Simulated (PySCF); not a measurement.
# SVWN5/aug-cc-pVTZ run of Cl2 (chlorine)

What is the energy change on altering one bond length of Cl2 (chlorine) at SVWN5/aug-cc-pVTZ? Input form: a Python script.

The calculation is run with PySCF 2.14.0.

2 further runs of the same task are left out: 2 set aside as unsound or not needed. Runs told in other sessions of the task aren't counted.

### Step 1. The molecule

Cl2: 2 atoms, total charge 0, spin state singlet. As SMILES, `ClCl`. The coordinates come from a GFN2-xTB relaxation.

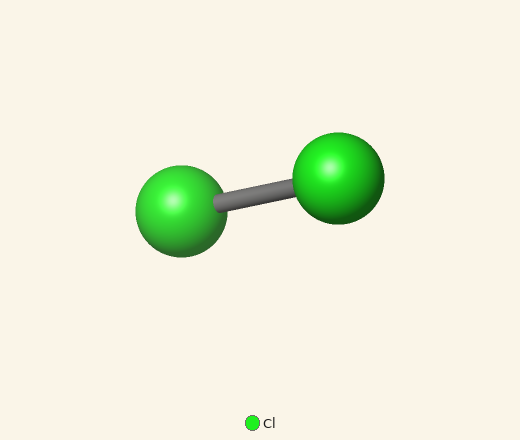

The structure, seen from a chosen angle (chlorine green).

### Step 2. The energy at SVWN5/aug-cc-pVTZ

Contents of calc.py:

```python
# ClCl
from pyscf import gto, dft

mol = gto.Mole()
mol.atom = '''
Cl     0.859850    -0.286310     0.440860
Cl    -0.859850     0.286310    -0.440860
'''
mol.basis = 'aug-cc-pvtz'
mol.verbose = 3
mol.max_memory = 1860
mol.build()

ks = dft.RKS(mol, xc='svwn')
ks.conv_tol = 1e-10
ks.grids.level = 5
ks.kernel()
if not ks.converged:
    ks = ks.newton().run(ks.mo_coeff, ks.mo_occ)

e_final = ks.e_tot
print(f'total energy: {e_final:.8f} hartree')
```

Run with:

```
$ OMP_NUM_THREADS=1 python calc.py
```

The log of the run:

```text
converged SCF energy = -917.446289644871
total energy: -917.44628964 hartree
```

Wall time 4.8 s (1 thread of Intel Xeon Platinum 8259CL at 2.50GHz (Skylake/Cascade Lake), shared host); peak memory 0.32 GiB.

### Step 3. The distorted shape, same level

Contents of mol.xyz:

```xyz
2

Cl     1.117844    -0.372216     0.573138
Cl    -0.859850     0.286310    -0.440860
```

Contents of calc.py:

```python
from pyscf import gto, dft

system = gto.Mole()
system.atom = 'mol.xyz'
system.verbose = 4
system.spin = 0
system.max_memory = 1860
system.basis = 'aug-cc-pvtz'
system.build()

mf = dft.RKS(system, xc='svwn')
mf.conv_tol = 1e-10
mf.grids.level = 5
mf.kernel()
if not mf.converged:
    mf = mf.newton().run(mf.mo_coeff, mf.mo_occ)

e_final = mf.e_tot
print('Final energy', e_final)
```

Run with:

```
$ OMP_NUM_THREADS=1 python calc.py
```

The log of the run:

```text
PySCF version 2.14.0

[INPUT] num. atoms = 2
[INPUT] num. electrons = 34
[INPUT] charge = 0
[INPUT] spin (= nelec alpha-beta = 2S) = 0
[INPUT] symmetry False subgroup None
[INPUT] Mole.unit = angstrom
[INPUT] Symbol           X                Y                Z      unit          X                Y                Z       unit  Magmom
[INPUT]  1 Cl     1.117844000000  -0.372216000000   0.573138000000 AA    2.112419009988  -0.703386299181   1.083073851581 Bohr   0.0
[INPUT]  2 Cl    -0.859850000000   0.286310000000  -0.440860000000 AA   -1.624881008207   0.541047486724  -0.833104659276 Bohr   0.0

nuclear repulsion = 65.975945858161
number of shells = 26
number of NR pGTOs = 150
number of NR cGTOs = 100
basis = aug-cc-pvtz
ecp = {}

******** <class 'pyscf.dft.rks.RKS'> ********
method = RKS
initial guess = minao
damping factor = 0
level_shift factor = 0
DIIS = <class 'pyscf.scf.diis.CDIIS'>
diis_start_cycle = 1
diis_space = 8
diis_damp = 0
SCF conv_tol = 1e-10
SCF conv_tol_grad = None
SCF max_cycles = 50
direct_scf = True
direct_scf_tol = 1e-13
XC library pyscf.dft.libxc version 7.0.0
    S. Lehtola, C. Steigemann, M. J.T. Oliveira, and M. A.L. Marques.,  SoftwareX 7, 1–5 (2018)
XC functionals = svwn
    P. A. M. Dirac.,  Math. Proc. Cambridge Philos. Soc. 26, 376 (1930)
    F. Bloch.,  Z. Phys. 57, 545 (1929)
    S. H. Vosko, L. Wilk, and M. Nusair.,  Can. J. Phys. 58, 1200 (1980)
radial grids:
    Treutler-Ahlrichs [JCP 102, 346 (1995); DOI:10.1063/1.469408] (M4) radial grids

becke partition: Becke, JCP 88, 2547 (1988); DOI:10.1063/1.454033
pruning grids: <function nwchem_prune>
grids dens level: 5
symmetrized grids: False
atomic radii adjust function: <function treutler_atomic_radii_adjust>
small_rho_cutoff = 0
Set gradient conv threshold to 1e-05
Initial guess from minao.
tot grids = 86096
init E= -917.393432107109
  HOMO = -0.308515835774504  LUMO = -0.231490045860428  gap/eV = 2.09598
cycle= 1 E= -917.417919302338  delta_E= -0.0245  |g|= 0.161  |ddm|= 1.11
  HOMO = -0.289258828517852  LUMO = -0.244640576922229  gap/eV = 1.21412
cycle= 2 E= -917.421904153552  delta_E= -0.00398  |g|= 0.039  |ddm|= 0.117
  HOMO = -0.293883853136471  LUMO = -0.243019393985215  gap/eV = 1.38409
cycle= 3 E= -917.422146742289  delta_E= -0.000243  |g|= 0.0185  |ddm|= 0.0291
  HOMO = -0.294062349018048  LUMO = -0.243342546871401  gap/eV = 1.38016
cycle= 4 E= -917.422236504063  delta_E= -8.98e-05  |g|= 0.00235  |ddm|= 0.0101
  HOMO = -0.293711796203173  LUMO = -0.243027102540697  gap/eV = 1.37920
cycle= 5 E= -917.422237681571  delta_E= -1.18e-06  |g|= 0.000431  |ddm|= 0.00163
  HOMO = -0.293794963445216  LUMO = -0.243123234798663  gap/eV = 1.37885
cycle= 6 E= -917.422237726748  delta_E= -4.52e-08  |g|= 3.24e-05  |ddm|= 0.000348
  HOMO = -0.293787323914467  LUMO = -0.243114238580275  gap/eV = 1.37888
cycle= 7 E= -917.422237727024  delta_E= -2.76e-10  |g|= 9.71e-07  |ddm|= 2.88e-05
  HOMO = -0.293787226865718  LUMO = -0.24311419291414  gap/eV = 1.37888
cycle= 8 E= -917.422237727023  delta_E= 9.09e-13  |g|= 5.17e-08  |ddm|= 6.79e-07
  HOMO = -0.293787241383211  LUMO = -0.243114207333583  gap/eV = 1.37888
Extra cycle  E= -917.422237727023  delta_E= -2.27e-13  |g|= 7.93e-08  |ddm|= 7.33e-08
converged SCF energy = -917.422237727023
Final energy -917.4222377270233
```

Run time: 4.8 s. Hardware: 1 thread of Intel Xeon Platinum 8259CL at 2.50GHz (Skylake/Cascade Lake), shared host; peak memory 0.32 GiB.

### Step 4. Results

At SVWN5/aug-cc-pVTZ:

| quantity | value |
| --- | --- |
| first shape: total energy | -917.44629 Eh |
| first shape: dipole moment | 0.00 D |
| first shape: HOMO energy | -7.49 eV |
| first shape: LUMO energy | -4.66 eV |
| first shape: HOMO–LUMO gap | 2.83 eV |
| distorted shape: total energy | -917.42224 Eh |
| distorted shape: dipole moment | 0.00 D |
| distorted shape: HOMO energy | -7.99 eV |
| distorted shape: LUMO energy | -6.62 eV |
| distorted shape: HOMO–LUMO gap | 1.38 eV |
| energy change with the Cl1–Cl2 bond stretched from 2.016 to 2.318 Å | 0.654 eV |

**Reading.** With the Cl1–Cl2 bond stretched from 2.016 to 2.318 Å the energy rises by 0.65 eV (15.1 kcal/mol). The first shape isn't relaxed at this level, so the change isn't measured from a minimum.
